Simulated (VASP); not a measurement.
Run report: Ta, single-point calculation at one volume of an equation of state

Ta (Fm-3m, 1 atom in the cell), computed with Kohn-Sham DFT of a periodic cell, PBEsol, VASP PAW PBE potentials, recommended, no spin polarisation (VASP 6.6.1).

The structure derives from an entry of the Crystallography Open Database.

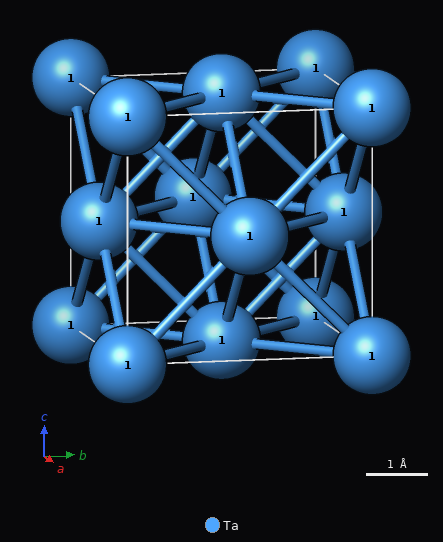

*The input geometry (ball-and-stick view of the cell 4 times as large as that of the calculation, set on its symmetry axes, seen slightly off an axis; atoms are numbered from 1 in the order of the input).*

Near neighbours in the crystal (not all of them lie inside the picture): Ta has 12 Ta at 2.95 Å.

### INCAR
```
SYSTEM = Ta
  ALGO = Fast
  EDIFF = 1E-6
  ENCUT = 520
  GGA = PS
  ISIF = 2
  ISMEAR = -1
  LASPH = .TRUE.
  LCHARG = .FALSE.
  LREAL = .FALSE.
  LWAVE = .FALSE.
  NELM = 60
  PREC = Accurate
  SIGMA = 0.05
```

### KPOINTS
```
k-points
0
G
  10 10 10
  0 0 0
```

### POSCAR
```
Ta                                      
1.0
   -0.0000000000      2.0859294872      2.0859294872
    2.0859294872     -0.0000000000      2.0859294872
    2.0859294872      2.0859294872     -0.0000000000
  Ta            
     1
Direct
     0.0000000000000000    0.0000000000000000    1.0000000000000000
```

Machine: 1 thread of Intel Xeon @ 2.90GHz (Ice Lake), 64 GiB of memory available, shared host.

Command:
```bash
cat potpaw_PBE.64/Ta_pv/POTCAR > POTCAR
mpirun -np 1 vasp_std > vasp.out
```

### OSZICAR
```
N       E                     dE             d eps       ncg     rms          rms(c)
DAV:   1     0.440802221654E+02    0.44080E+02   -0.66324E+03   846   0.117E+03
DAV:   2    -0.121730986671E+02   -0.56253E+02   -0.55322E+02  1072   0.240E+02
DAV:   3    -0.128249225729E+02   -0.65182E+00   -0.64426E+00   949   0.259E+01
DAV:   4    -0.128316084061E+02   -0.66858E-02   -0.66723E-02   995   0.196E+00
DAV:   5    -0.128316502820E+02   -0.41876E-04   -0.41872E-04   927   0.134E-01    0.134E+01
RMM:   6    -0.124252883911E+02    0.40636E+00   -0.38161E-01   868   0.644E+00    0.642E+00
RMM:   7    -0.122985570745E+02    0.12673E+00   -0.48516E-01   926   0.665E+00    0.396E-01
RMM:   8    -0.122985579962E+02   -0.92172E-06   -0.25935E-02   944   0.167E+00    0.431E-01
RMM:   9    -0.122990109761E+02   -0.45298E-03   -0.65447E-03   981   0.683E-01    0.209E-01
RMM:  10    -0.122987888788E+02    0.22210E-03   -0.12508E-03   915   0.375E-01    0.497E-02
RMM:  11    -0.122988037098E+02   -0.14831E-04   -0.15340E-04  1027   0.117E-01    0.102E-02
RMM:  12    -0.122988035379E+02    0.17190E-06   -0.29810E-05  1001   0.488E-02    0.128E-02
RMM:  13    -0.122988041395E+02   -0.60160E-06   -0.53664E-06   768   0.182E-02
   1 F= -.12298804E+02 E0= -.12295364E+02  d E =-.687995E-02
```

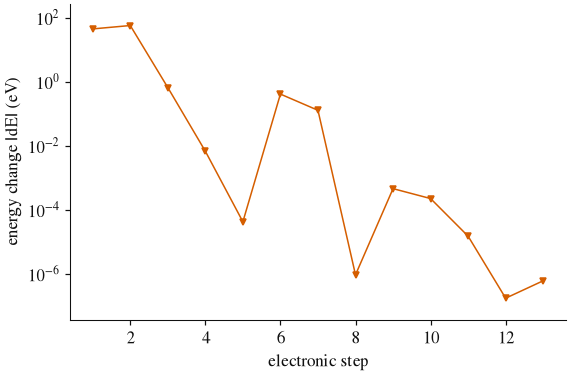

*Convergence of the self-consistent field: energy change |dE| against the electronic step.*

It takes 13 electronic steps. The density is held fixed in the first few steps, and dE rises again when its update begins.

### Parts of OUTCAR
```
SYSTEM = Ta
   EDIFF = 1E-6
   ENCUT = 520
   GGA = PS
   ISIF = 2
   ISMEAR = -1
   LASPH = .TRUE.
   LREAL = .FALSE.
   NELM = 60
   PREC = Accurate

 ion  position               nearest neighbor table
   1  0.000  0.000  0.000-

  LATTYP: Found a face centered cubic cell.
 ALAT       =     4.1718589744

  Lattice vectors:

 A1 = (   0.0000000000,   2.0859294872,   2.0859294872)
 A2 = (   2.0859294872,   0.0000000000,   2.0859294872)
 A3 = (   2.0859294872,   2.0859294872,   0.0000000000)

Analysis of symmetry for initial positions (statically):
=====================================================================
 Subroutine PRICEL returns:
 Original cell was already a primitive cell.

 Routine SETGRP: Setting up the symmetry group for a
 face centered cubic supercell.

 Subroutine GETGRP returns: Found 48 space group operations
 (whereof 48 operations were pure point group operations)
 out of a pool of 48 trial point group operations.

The static configuration has the point symmetry O_h .

Analysis of symmetry for dynamics (positions and initial velocities):
=====================================================================
 Subroutine PRICEL returns:
 Original cell was already a primitive cell.

 Routine SETGRP: Setting up the symmetry group for a
 face centered cubic supercell.

 Subroutine GETGRP returns: Found 48 space group operations
 (whereof 48 operations were pure point group operations)
 out of a pool of 48 trial point group operations.

The dynamic configuration has the point symmetry O_h .

 Subroutine INISYM returns: Found 48 space group operations
 (whereof 48 operations are pure point group operations),
 and found     1 'primitive' translations

----------------------------------------------------------------------------------------

                                     Primitive cell

  volume of cell :      18.1522

  direct lattice vectors                    reciprocal lattice vectors
     0.000000000  2.085929487  2.085929487    -0.239701295  0.239701295  0.239701295
     2.085929487  0.000000000  2.085929487     0.239701295 -0.239701295  0.239701295
     2.085929487  2.085929487  0.000000000     0.239701295  0.239701295 -0.239701295

  length of vectors
     2.949949771  2.949949771  2.949949771     0.415174822  0.415174822  0.415174822

  position of ions in fractional coordinates (direct lattice)
     0.000000000  0.000000000  0.000000000

  ion indices of the primitive-cell ions
   primitive index   ion index
                 1           1

----------------------------------------------------------------------------------------

 KPOINTS: k-points

Automatic generation of k-mesh.
 Grid dimensions read from file:
 generate k-points for:   10   10   10

 Generating k-lattice:

  Cartesian coordinates                     Fractional coordinates (reciprocal lattice)
    -0.023970130  0.023970130  0.023970130     0.100000000  0.000000000  0.000000000
     0.023970130 -0.023970130  0.023970130     0.000000000  0.100000000  0.000000000
     0.023970130  0.023970130 -0.023970130     0.000000000  0.000000000  0.100000000

  Length of vectors
     0.041517482  0.041517482  0.041517482

  Shift w.r.t. Gamma in fractional coordinates (k-lattice)
     0.000000000  0.000000000  0.000000000

 Subroutine IBZKPT returns following result:
 ===========================================

 Found     47 irreducible k-points:

 Following reciprocal coordinates:
            Coordinates               Weight
  0.000000  0.000000  0.000000      1.000000
  0.100000  0.000000  0.000000      8.000000
  0.200000  0.000000  0.000000      8.000000
  0.300000  0.000000  0.000000      8.000000
  0.400000  0.000000  0.000000      8.000000
  0.500000  0.000000  0.000000      4.000000
  0.100000  0.100000  0.000000      6.000000
  0.200000  0.100000  0.000000     24.000000
  0.300000  0.100000  0.000000     24.000000
  0.400000  0.100000  0.000000     24.000000
  0.500000  0.100000  0.000000     24.000000
 -0.400000  0.100000  0.000000     24.000000
 -0.300000  0.100000  0.000000     24.000000
 -0.200000  0.100000  0.000000     24.000000
 -0.100000  0.100000  0.000000     12.000000
  0.200000  0.200000  0.000000      6.000000
  0.300000  0.200000  0.000000     24.000000
  0.400000  0.200000  0.000000     24.000000
  0.500000  0.200000  0.000000     24.000000
 -0.400000  0.200000  0.000000     24.000000
 -0.300000  0.200000  0.000000     24.000000
 -0.200000  0.200000  0.000000     12.000000
  0.300000  0.300000  0.000000      6.000000
  0.400000  0.300000  0.000000     24.000000
 [... further k-points ...]
   k-points           NKPTS =     47   k-points in BZ     NKDIM =     47   number of bands    NBANDS=      9
   number of dos      NEDOS =    301   number of ions     NIONS =      1
   total plane-waves  NPLWV =  13824
   dimension x,y,z NGX =    24 NGY =   24 NGZ =   24
   dimension x,y,z NGXF=    48 NGYF=   48 NGZF=   48
   ions per type =               1
   NGX,Y,Z   is equivalent  to a cutoff of  13.53, 13.53, 13.53 a.u.
   NGXF,Y,Z  is equivalent  to a cutoff of  27.05, 27.05, 27.05 a.u.
 SYSTEM =  Ta
   PREC   = accura    normal or accurate (medium, high low for compatibility)
   ISTART =      0    job   : 0-new  1-cont  2-samecut
   ICHARG =      2    charge: 1-file 2-atom 10-const
   ISPIN  =      1    spin polarized calculation?
   LNONCOLLINEAR =      F non collinear calculations
   LSORBIT =      F    spin-orbit coupling
   LASPH  =      T    aspherical Exc in radial PAW
   ENCUT  =  520.0 eV  38.22 Ry    6.18 a.u.   5.48  5.48  5.48*2*pi/ulx,y,z
   NELM   =     60;   NELMIN=  2; NELMDL= -5     # of ELM steps
   EDIFF  = 0.1E-05   stopping-criterion for ELM
   LREAL  =      F    real-space projection
   EDIFFG = 0.1E-04   stopping-criterion for IOM
   NSW    =      0    number of steps for IOM
   IBRION =     -1    ionic relax: 0-MD 1-quasi-New 2-CG
   NFREE  =      0    steps in history (QN), initial steepest desc. (CG)
   ISIF   =      2    stress and relaxation
   ISYM   =      2    0-nonsym 1-usesym 2-fastsym
   POTIM  = 0.5000    time-step for ionic-motion
   TEBEG  =    0.0;   TEEND  =   0.0 temperature during run
   PSTRESS=    0.0 pullay stress
   NELECT =      11.0000    total number of electrons
   NUPDOWN=      -1.0000    fix difference up-down
   EMIN   =  10.00;   EMAX   =-10.00  energy-range for DOS
   EFERMI =   0.00;   METHOD = LEGACY
   ISMEAR =    -1;   SIGMA  =   0.05  broadening in eV -4-tet -1-fermi 0-gaus
   EFERMI_NEDOS =   21; number of points for ismear=-14 and -15
   IALGO  =     68    algorithm
   IMIX   =      4    mixing-type and parameters
     AMIX     =   0.40;   BMIX     =  1.00
     AMIX_MAG =   1.60;   BMIX_MAG =  1.00
  volume/ion in A,a.u.               =      18.15       122.50
  Fermi-wavevector in a.u.,A,eV,Ry     =   1.385360  2.617952 26.112620  1.919223
  Thomas-Fermi vector in A             =   2.509778
   LORBIT       =      0    0 simple, 1 ext, 2 COOP (PROOUT), +10 PAW based schemes
   GGA     = PS    functional components
   LHFCALC =     F    Hartree Fock is set to
   AEXX    =    0.0000 exact exchange contribution
   IVDW    =     0    specifies the selected vdW correction
   LEPSILON=     F    determine dielectric tensor
   LRPA    =     F    only Hartree local field effects (RPA)
 non-spin polarized calculation
 RMM-DIIS sequential band-by-band and
  energy-cutoff  :      520.00
  volume of cell :       18.15
 maximum number of plane-waves:       531
 NGX is ok and might be reduce to    24
   NGX = 11   NGY = 11   NGZ = 11

 number of electron      11.0000001 magnetization

 Free energy of the ion-electron system (eV)
  ---------------------------------------------------
  ext. energy  EPLUGINS =         0.00000000
  ---------------------------------------------------
  free energy    TOTEN  =       -12.29880414 eV

  energy without entropy =      -12.29192419  energy(sigma->0) =      -12.29536416

 E-fermi :   5.6654     XC(G=0): -12.6900     alpha+bet :-13.1959

 val. band max:        5.5768346001   @ k =  -0.4000   0.3000   0.0000
 cond. band min:       5.7013085500   @ k =   0.4000   0.1000   0.0000
 fundamental gap:      0.1244739499
 Fermi energy:         5.6654341428

 k-point     1 :       0.0000    0.0000    0.0000
  band No.  band energies     occupation
      1     -27.8074      2.00000
      2     -27.8074      2.00000
      3     -27.8074      2.00000
      4      -2.6433      2.00000
      5       6.0653      0.00067
      6       6.0653      0.00067
      7       6.0653      0.00067
      8       9.1967      0.00000
      9       9.1967      0.00000

 k-point     2 :       0.1000    0.0000    0.0000
  band No.  band energies     occupation
      1     -27.9250      2.00000
      2     -27.8221      2.00000
      3     -27.8221      2.00000
      4      -2.2304      2.00000
      5       5.7259      0.45960
      6       6.2528      0.00002
      7       6.2528      0.00002
      8       9.0195      0.00000
      9       9.0195      0.00000

 k-point     3 :       0.2000    0.0000    0.0000
  band No.  band energies     occupation
      1     -28.2238      2.00000
      2     -27.8605      2.00000
      3     -27.8605      2.00000
      4      -1.1417      2.00000
      5       5.0977      1.99998
      6       6.5232      0.00000
      7       6.5232      0.00000
      8       8.9520      0.00000
      9       8.9520      0.00000

 k-point     4 :       0.3000    0.0000    0.0000
  band No.  band energies     occupation
      1     -28.5765      2.00000
      2     -27.9074      2.00000
      3     -27.9074      2.00000
      4       0.0992      2.00000
      5       4.9443      2.00000
      6       6.3260      0.00000
      7       6.3260      0.00000
      8       9.7644      0.00000
      9       9.7644      0.00000

 k-point     5 :       0.4000    0.0000    0.0000
  band No.  band energies     occupation
      1     -28.8498      2.00000
      2     -27.9450      2.00000
      3     -27.9450      2.00000
      4       0.7517      2.00000
      5       5.7619      0.25374
      6       5.9672      0.00477
      7       5.9672      0.00477
      8      11.0201      0.00000
      9      11.0201      0.00000

 [... the levels of 18 k-points are left out ...]

 k-point    24 :       0.4000    0.3000    0.0000
  band No.  band energies     occupation
      1     -28.6848      2.00000
      2     -28.1626      2.00000
      3     -28.1250      2.00000
      4       1.4169      2.00000
      5       2.8880      2.00000
      6       6.0909      0.00040
      7       9.2613      0.00000
      8      10.5669      0.00000
      9      11.4967      0.00000

 [... further k-points ...]

------------------------ aborting loop because EDIFF is reached ----------------------------------------

  FORCE on cell =-STRESS in cart. coord.  units (eV):
  Direction    XX          YY          ZZ          XY          YZ          ZX
  --------------------------------------------------------------------------------------
  -------------------------------------------------------------------------------------
  Total       -0.0007817     -0.0007817     -0.0007817     -0.0000000      0.0000000      0.0000000
  in kB       -0.0689946     -0.0689946     -0.0689946     -0.0000000      0.0000000      0.0000000
  external PRESSURE =      -0.0689946 kB  Pullay stress =       0.0000000 kB

 VOLUME and BASIS-vectors are now :
 -----------------------------------------------------------------------------
  energy-cutoff  :      520.00
  volume of cell :       18.15
      direct lattice vectors                 reciprocal lattice vectors
     0.000000000  2.085929487  2.085929487    -0.239701295  0.239701295  0.239701295
     2.085929487  0.000000000  2.085929487     0.239701295 -0.239701295  0.239701295
     2.085929487  2.085929487  0.000000000     0.239701295  0.239701295 -0.239701295

 POSITION                                       TOTAL-FORCE (eV/Angst)
 -----------------------------------------------------------------------------------
      0.00000      0.00000      0.00000         0.000000      0.000000      0.000000
 -----------------------------------------------------------------------------------
    total drift:                               -0.000000     -0.000000     -0.000000

  FREE ENERGIE OF THE ION-ELECTRON SYSTEM (eV)
  ---------------------------------------------------
  free  energy   TOTEN  =       -12.2988041395 eV

  energy  without entropy=      -12.2919241864  energy(sigma->0) =      -12.29536416
```

### CONTCAR
```
Ta
   1.00000000000000
     0.0000000000000000    2.0859294872000000    2.0859294872000000
     2.0859294872000000    0.0000000000000000    2.0859294872000000
     2.0859294872000000    2.0859294872000000    0.0000000000000000
  Ta
     1
Direct
     0.0000000000000000    0.0000000000000000    0.0000000000000000

  0.00000000E+00  0.00000000E+00  0.00000000E+00
```

### Results in brief

- outcome: converged
- space group (tolerance 0.01 Å): Fm-3m (225)
- electrons treated: 11
- free energy: −12.2988 eV
- Fermi energy: 5.665 eV
- gap on the k-point mesh: none (metallic)
- pressure: −0.01 GPa
- largest force (length of the vector): under 0.001 eV/Å
- wall time: 7.3 s
- peak memory: 0.14 GiB

Spin–orbit coupling is left out, which matters for Ta.
